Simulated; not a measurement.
# Sc₈H (slab): what the fields show

```yaml
crystal:
  lattice:
    - [6.45917, 0.00000, 0.00000]
    - [0.00000, 4.98496, 0.00000]
    - [0.00000, 0.00000, 19.02650]
  atoms:
    - { symbol: Sc, position: [0.00000, 0.75000, 0.21023] }
    - { symbol: Sc, position: [0.50000, 0.75000, 0.21023] }
    - { symbol: Sc, position: [0.25000, 0.25000, 0.25923] }
    - { symbol: Sc, position: [0.75000, 0.25000, 0.25923] }
    - { symbol: Sc, position: [0.25000, 0.75000, 0.34315] }
    - { symbol: Sc, position: [0.75000, 0.75000, 0.34315] }
    - { symbol: Sc, position: [0.00000, 0.25000, 0.39558] }
    - { symbol: Sc, position: [0.50000, 0.25000, 0.39558] }
    - { symbol: H, position: [0.00000, 0.25000, 0.49386] }
```

A point of a scan over the structure, not its minimum; computed without spin polarisation.

Computed with DFT LDA, scalar-relativistic, plane waves, PAW.

Core electrons are frozen (PAW), and the valence fields are smoothed inside the atomic spheres.

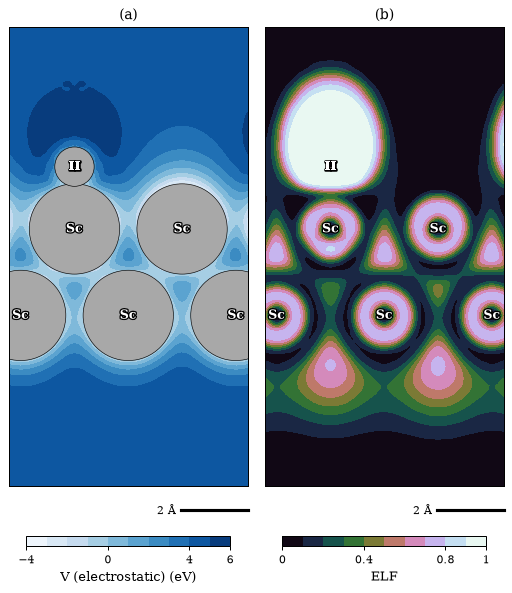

Figure 1. (a) electrostatic potential (local pseudopotential plus Hartree) felt by an electron; (b) electron localisation function on the (010) plane of the calculation cell, a cut from vacuum to vacuum. Grey discs cover the atomic cores in the potential map.

### What do the fields say about this system?

- The plane passes through Sc and H nuclei.
- Sc–H (1.87 Å): the ELF climbs to about 1 towards the hydrogen.
- The features right at Sc lie inside the PAW spheres, where the map follows smoothed inner orbitals and isn't to be read closely.

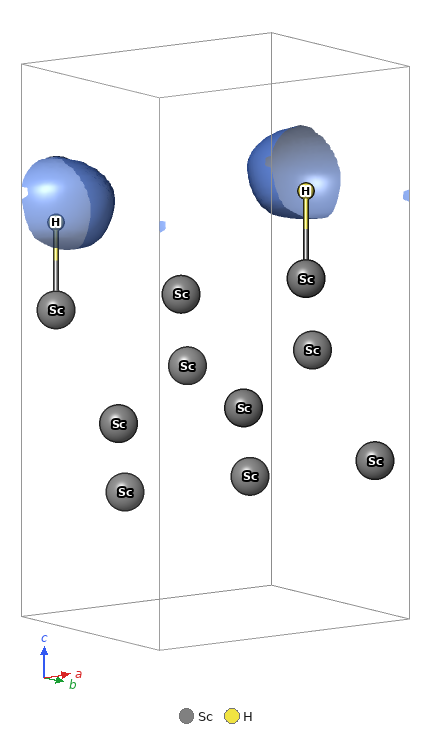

Figure 2. Isosurface of the ELF at 0.9 (blue), seen at an oblique angle. Only the valence region is drawn (cores and ρ < 0.01 e/Å³ removed). Sticks mark near contacts.

### Describe the localisation domains.

The surface consists of one region around a hydrogen nucleus, counted in one cell of 9 atoms. Counts are for one cell; the picture repeats the cell along the surface.

### Does the calculation make it a metal, or give it a gap?

It is gapless in this calculation (a metal or semimetal).

The LDA relaxation behind this (9 atoms in its input) took 50 s on 4 threads of Arm Neoverse V1, with a peak memory of 1.1 GiB. The command was `dft run input.yaml --threads 4 --pin off --max-ram 12288MiB --backend cpu --events-out ev --progress --plain --runs-dir out`. The host was shared with other jobs. The program was a development build.
